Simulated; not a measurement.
# The crystal structure of MgSb₂O₆

MgSb₂O₆, tetragonal, space group P4₂/mnm (No. 136); a = 4.667 Å and c = 9.263 Å. The picture shows the structure after relaxing cell and atoms with r²SCAN.

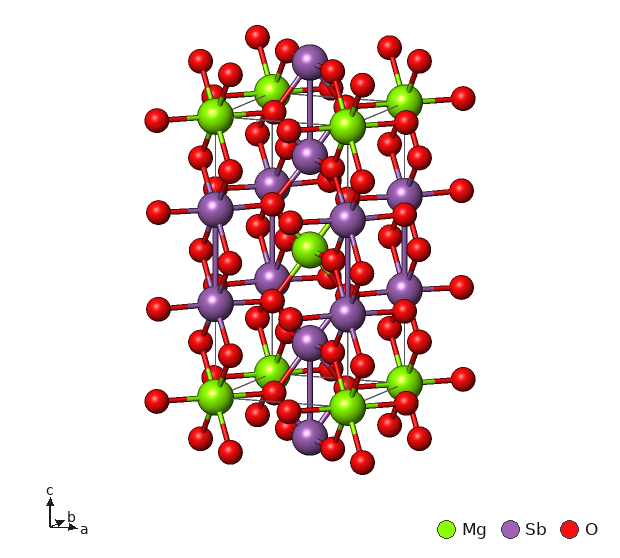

Atoms beyond the cell are drawn where they complete the neighbours of those inside.

**How many O atoms surround each Mg, and how are they arranged?** Six O, at the corners of a distorted octahedron, 2.05–2.06 Å away.

**How many O or Sb atoms surround each Sb, and how far away?** Six O and one Sb, six at 1.98–2.00 Å and one at 3.11 Å.

**And seen from O: to which atoms is it bound?** To one Mg and two Sb.

Cost of the run (cell relaxation, r2SCAN, MgSb2O6, 18 atoms, k-mesh 6×6×3, cutoff 500 eV): 37 s of wall time on 4 threads of Arm Neoverse V2, shared host.
